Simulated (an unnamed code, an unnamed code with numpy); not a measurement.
# How the level of theory moves the band edges of ThSeO

Aim: how much do the gap and the masses of ThSeO depend on the level of theory, and what does each level cost?

Program: the unnamed code. Level of theory: DFT LDA, scalar-relativistic, plane waves, PAW, in the first sound run; inputs show where later runs differ. Results are calculated unless marked as measured.

In doubt: masses and optical values from hybrid runs of this build are listed as unsure (step 5), which bears on masses.

### 1. Starting point

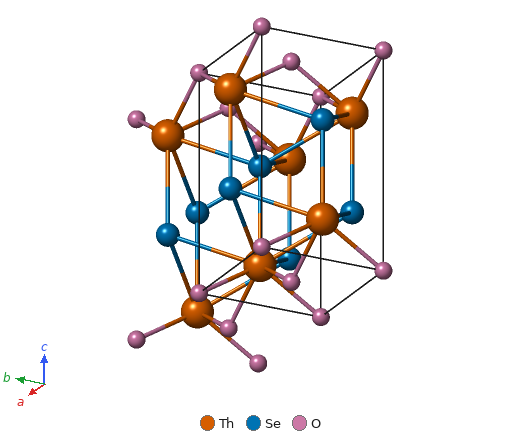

The starting structure, seen from a free direction (thorium orange, selenium blue, oxygen pink). 2×1×1 cells are drawn. Some periodic images of atoms are drawn too.

### 2. Run at the given cell

The cell keeps its given size, so that the results do not carry the functional's error in volume. The ions relax in it.

Contents of input.yaml:

```yaml
crystal:
  lattice:
    - [4.038, 0.0, 0.0]
    - [0.0, 4.038, 0.0]
    - [0.0, 0.0, 7.03]
  atoms:
    - { symbol: Th, position: [0.0, 0.5, 0.18] }
    - { symbol: Th, position: [0.5, 0.0, 0.82] }
    - { symbol: Se, position: [0.0, 0.5, 0.63] }
    - { symbol: Se, position: [0.5, 0.0, 0.37] }
    - { symbol: O, position: [0.0, 0.0, 0.0] }
    - { symbol: O, position: [0.5, 0.5, 0.0] }
kpoints:
  mp_grid: { grid: [8, 8, 4] }
hamiltonian:
  xc: lda
scf:
  occupations: { method: gaussian, width: 0.02 }
output:
  forces: true
  stress: true
  eigenvalues: true
  populations: true
  write_density: true
  write_potential: true
  elf: true
  volumetric_format: npy
relax:
  adjacent_minimum: "off"
  f_tol: 0.001
  max_steps: 60
```

On the command line:

```bash
$ dft run input.yaml --threads 4 --pin off --max-ram 9216MiB --backend cpu --events-out ev --progress --plain --runs-dir out
```

Numbers of over 12 decimals in the logs are rounded to 6 here.

Output:

```text
[...]
- { symbol: Th, position: [0.5, 0, 0.814661] }
    - { symbol: Se, position: [0, 0.5, 0.638493] }
    - { symbol: Se, position: [0.5, 0, 0.361507] }
    - { symbol: O, position: [0, 0, 0] }
    - { symbol: O, position: [0.5, 0.5, 0] }
--- Löwdin populations: 6 sites ---
  site symbol       q [e]
     0     Th     11.2272
     1     Th     11.2272
     2     Se     16.2548
     3     Se     16.2548
     4      O      6.4532
     5      O      6.4532
  spilling = 0.001905 (of n_electrons = 68.000000)
[key lines of the parts left out:]
SCF converged after 4 iterations
Free energy (F): -37634.747503 eV
Fermi energy:    13.386545 eV
P = ⅓ Tr σ = -5.7376 GPa (-57.376 kbar)
```

Elapsed: 20 s, on 4 threads of Arm Neoverse V2, shared host; peak memory 0.58 GiB; 78 s of CPU time.

Relaxation path:

```tsv
step	energy less that of the first step (eV)	largest force component (eV/Å)
1	0.0000	0.9484
2	0.2628	2.1604
3	-0.0675	0.0177
4	-0.0676	0.0081
5	-0.0676	0.0049
6	-0.0676	0.0000
```

Relaxation step 2 was tried and not accepted.

The run keeps the 16 symmetry operations that it works with, so distortions that break them were not tested.

The atoms that moved most (Å):

```tsv
atom	dx	dy	dz	length
Se4	0.000	0.000	-0.060	0.060
Se3	0.000	0.000	0.060	0.060
Th2	0.000	0.000	-0.038	0.038
Th1	0.000	0.000	0.038	0.038
```

This step gave:

```yaml
free_energy: -37634.7475 eV
pressure: -5.738 GPa
energy_per_atom: -6272.4579 eV
volume_per_atom: 19.10 Å³/atom
vbm_k: 0, 0, 0
cbm_k: 0, 0, 0
gap_on_the_ground_state_mesh: 0.7263 eV
direct_gap_on_the_ground_state_mesh: 0.7263 eV
```

The relaxation ends 11 meV an atom lower, with a largest force component of 3.0e-5 eV/Å.

### 3. Curvature at the band edges

Central differences along 13 directions give the curvature at each extremum. Two step lengths are used, which the caption names.

Contents of input.yaml:

```yaml
crystal:
  lattice:
    - [4.038, 0.0, 0.0]
    - [0.0, 4.038, 0.0]
    - [0.0, 0.0, 7.03]
  atoms:
    - { symbol: Th, position: [0.0, 0.5, 0.1853393611] }
    - { symbol: Th, position: [0.5, 0.0, 0.8146606389] }
    - { symbol: Se, position: [0.0, 0.5, 0.6384934265] }
    - { symbol: Se, position: [0.5, 0.0, 0.3615065735] }
    - { symbol: O, position: [0.0, 0.0, 0.0] }
    - { symbol: O, position: [0.5, 0.5, 0.0] }
kpoints:
  mp_grid: { grid: [8, 8, 4] }
hamiltonian:
  xc: lda
scf:
  occupations: { method: gaussian, width: 0.01 }
  n_extra_bands: 12
output:
  eigenvalues: true
  eigenstates:
    kpoints:
      - [0.0, 0.0, 0.0]
      - [0.005141341, 0.0, 0.0]
      - [0.0, 0.005141341, 0.0]
      - [0.0, 0.0, 0.008950874]
      - [0.003635477, 0.003635477, 0.0]
      - [0.003635477, -0.003635477, 0.0]
      - [0.003635477, 0.0, 0.006329224]
      - [0.003635477, 0.0, -0.006329224]
      [... 98 more points cut here ...]
checkpoint:
  read: start.run
  write: ck
  compress: false
  write_wavefunctions: false
  write_every: 100000
```

Output:

```text
[...]
Crystal: 6 atoms, lattice volume = 114.627 Å³
Basis set: ecut = 420 eV, 2255 PW (Γ)
Bands: 46, of which v1, the nominal top of the filled ones, is band 34 counted from 1 (33 counted from 0)
Symmetry: 16 space group operations
[...]
k-points: 45 of 256
[...]
--- Band table (eV; the first three rows and the last of 45) ---
  k-point 0: bands = [... 30 lower, 11.0511, 12.7711, 13.0232, 13.0232, 13.7495, 14.8843, 15.2587, 15.6123, ... 8 higher]
  k-point 1: bands = [... 30 lower, 11.2333, 12.2203, 12.8085, 12.8085, 13.9169, 14.7266, 15.2626, 15.6977, ... 8 higher]
  k-point 2: bands = [... 30 lower, 11.4649, 11.5102, 12.5445, 12.5445, 14.2789, 14.3729, 15.2668, 15.7771, ... 8 higher]
  k-point 44: bands = [... 30 lower, 11.4675, 11.4675, 11.6880, 11.6880, 15.4250, 15.4250, 15.6100, 15.6100, ... 8 higher]
[key lines of the parts left out:]
SCF converged after 2 iterations
Free energy (F): -37634.747503 eV
Fermi energy:    13.386403 eV
```

Elapsed: 6.9 s, on 4 threads; peak memory 0.6 GiB; 26 s of CPU time.

This step gave:

- gap: 0.7263 eV
- least direct gap at the extrema: 0.7263 eV

Principal masses from central differences at 0.008 and 0.03 1/Å; none where several bands meet, where no mass tensor could be fitted or where the gap at the point is too small for a parabola. Band extrema:

```tsv
band	point	k1	k2	k3	valleys in the zone	degeneracy	E - E_VBM (eV)	direct gap there (eV)	m1 (m_e)	m2 (m_e)	m3 (m_e)	DOS mass of one valley (m_e)	conductivity mass (m_e)	non-parabolicity (1/eV)
conduction	Γ	0	0	0	1	1	0.7263	0.7263	0.381	0.381	1.08	0.539	0.486	-
valence	Γ	0	0	0	1	2	0	0.7263	-	-	-	-	-	-
```

The refined gap is 0.726 eV, within a few meV of the value on the ground-state mesh. Spin–orbit coupling is left out, and with these heavy atoms it can move the edges and change the masses.

### 4. Self-consistent run, HSE06

This step: DFT HSE06, scalar-relativistic, plane waves, PAW (unnamed code).

Contents of input.yaml:

```yaml
crystal:
  lattice:
    - [4.038, 0.0, 0.0]
    - [0.0, 4.038, 0.0]
    - [0.0, 0.0, 7.03]
  atoms:
    - { symbol: Th, position: [0.0, 0.5, 0.1853393611] }
    - { symbol: Th, position: [0.5, 0.0, 0.8146606389] }
    - { symbol: Se, position: [0.0, 0.5, 0.6384934265] }
    - { symbol: Se, position: [0.5, 0.0, 0.3615065735] }
    - { symbol: O, position: [0.0, 0.0, 0.0] }
    - { symbol: O, position: [0.5, 0.5, 0.0] }
kpoints:
  mp_grid: { grid: [6, 6, 4] }
hamiltonian:
  xc: hse06
scf:
  occupations: { method: gaussian, width: 0.01 }
output:
  forces: true
  stress: true
  eigenvalues: true
  populations: true
```

Output:

```text
[...]
k-point 2: bands = [... 30 lower, 11.1392, 11.2610, 12.3898, 12.3898, 15.1049, 15.2924, 16.5475, 16.9554, ... 3 higher]
  k-point 29: bands = [... 30 lower, 11.0953, 11.0953, 11.3726, 11.3726, 16.8695, 16.8695, 17.0364, 17.0364, ... 3 higher]
--- Löwdin populations: 6 sites ---
  site symbol       q [e]
     0     Th     11.0318
     1     Th     11.0318
     2     Se     16.3400
     3     Se     16.3400
     4      O      6.5519
     5      O      6.5519
  spilling = 0.002245 (of n_electrons = 68.000000)
[key lines of the parts left out:]
Free energy (F): -38560.871577 eV
Fermi energy:    13.662006 eV
P = ⅓ Tr σ = -0.6965 GPa (-6.965 kbar)
```

The job ended after 81 s (4 threads; peak memory 4.7 GiB; 4.5 min of CPU time).

Numbers from this step:

- free energy: -38560.8716 eV
- pressure: -0.6965 GPa
- energy per atom: -6426.8119 eV
- gap on the ground-state mesh: 1.626 eV
- direct gap on the ground-state mesh: 1.626 eV

At this level the gap is 1.63 eV on the k-mesh of the self-consistent run, which can miss the band edges.

### 5. Hybrid levels at the extrema, HSE06

Exact exchange costs far more for each k-point, so these levels are solved only at the extrema found before and at a few neighbours for the electron mass.

Edit input.yaml of step 4 so:

```diff
@@ -18,6 +18,12 @@
   occupations: { method: gaussian, width: 0.01 }
+  n_extra_bands: 7
 output:
-  forces: true
-  stress: true
   eigenvalues: true
-  populations: true
+  eigenstates:
+    kpoints:
+      - [0.0, 0.0, 0.0]
+      - [0.0, 0.0, 0.0]
+      - [0.006720545, -0.0180708, 0.0]
+      - [0.0, 0.0, 0.033565777]
+      - [-0.006720545, 0.0180708, 0.0]
+      - [0.0, 0.0, -0.033565777]
```

Output:

```text
[...]
Crystal: 6 atoms, lattice volume = 114.627 Å³
Basis set: ecut = 420 eV, 2255 PW (Γ)
Bands: 41, of which v1, the nominal top of the filled ones, is band 34 counted from 1 (33 counted from 0)
Symmetry: 16 space group operations
[...]
k-points: 30 of 144
[...]
SCF iter   1: F=—  HF=-38552.832606 eV  |F-HF|=—  |Δ(HF+E_count)|=         —  Δρ=4.60e-3  dr2=7.57e-3  ethr=1.77e-3  ⟨swp⟩=5.7  Hψ=5350  notcnv=0
[...]
Fermi energy:    13.662009 eV
[...]
--- Band table (eV; the first three rows and the last of 30) ---
  k-point 0: bands = [... 30 lower, 10.7162, 12.5400, 12.8489, 12.8489, 14.4750, 15.9791, 16.3972, 16.5395, ... 3 higher]
  k-point 1: bands = [... 30 lower, 10.9046, 11.9878, 12.6436, 12.6436, 14.6767, 15.7499, 16.5435, 16.6765, ... 3 higher]
  k-point 2: bands = [... 30 lower, 11.1392, 11.2610, 12.3898, 12.3898, 15.1048, 15.2924, 16.5475, 16.9555, ... 3 higher]
  k-point 29: bands = [... 30 lower, 11.0953, 11.0953, 11.3726, 11.3726, 16.8695, 16.8695, 17.0365, 17.0365, ... 3 higher]
[key lines of the parts left out:]
Free energy (F): -38560.871602 eV
```

Wall time 2.4 min (4 threads); peak memory 5.3 GiB.

This step gave:

```yaml
gap: 1.626 eV
```

From the run's Fermi level; bands 1 to 34 are filled. Levels at the listed points:

```tsv
k1	k2	k3	band 32 (eV)	band 33 (eV)	band 34 (eV)	band 35 (eV)	band 36 (eV)	band 37 (eV)
0	0	0	-1.122	-0.8131	-0.8131	0.813	2.317	2.735
0	0	0	-1.122	-0.8131	-0.8131	0.813	2.317	2.735
0.0067	-0.0181	0	-1.123	-0.8324	-0.819	0.8234	2.323	2.735
0	0	0.0336	-1.134	-0.8173	-0.8173	0.8168	2.313	2.741
-0.0067	0.0181	0	-1.123	-0.8324	-0.819	0.8234	2.323	2.735
0	0	-0.0336	-1.134	-0.8173	-0.8173	0.8168	2.313	2.741
```

The gap goes from 0.73 eV at the first level to 1.63 eV, as exact exchange lowers the filled states against the empty ones.

### 6. The levels side by side

This step: a comparison of the levels above (unnamed code with numpy post-processing).

Conductivity masses. Electrons: from the curvature at the edge. Holes: thermal values at 300 K, over all valleys and branches. Hybrid rows hold curvatures from a few points. CPU times add up the ground-state, band and mass runs of each level on shared hosts; where the first level's ground state is a relaxation, they do not compare like with like.

```tsv
level	gap (eV)	VBM	CBM	electron conductivity mass (mₑ)	hole conductivity mass (mₑ)	CPU (s)
LDA, PAW	0.726	Γ	Γ	0.486	0.47	135
HSE06, PAW	1.626	Γ	Γ	0.418	-	799
```

### 7. Results

```json
{"LDA, PAW": "gap 0.73 eV, Γ to Γ, electron conductivity mass 0.486 mₑ", "HSE06, PAW": "gap 1.63 eV, Γ to Γ, electron conductivity mass 0.418 mₑ"}
```

What this shows: The electron mass spans 0.42 to 0.49 mₑ. The hybrid's mass rests on level differences of a few meV at one step length, so it is rough. At the common cell the levels leave pressures from -5.7 to -0.7 GPa; each relaxed on its own would give another gap. All levels share one cell, so the differences come from the level of theory, and a little from the coarser k-mesh of the hybrid.

[Launcher and loader lines and one remark on files are left out of these logs.]

[Logs are printed without paths, hosts, clocks, repeated set-up lines and the standing remarks that a program may print on its own settings, such as how far it seeks lower states.]

[Hosts, paths, dates, database ids (printed as entryN), source tags and the programs' standing remarks are cut or masked in the printed files.]
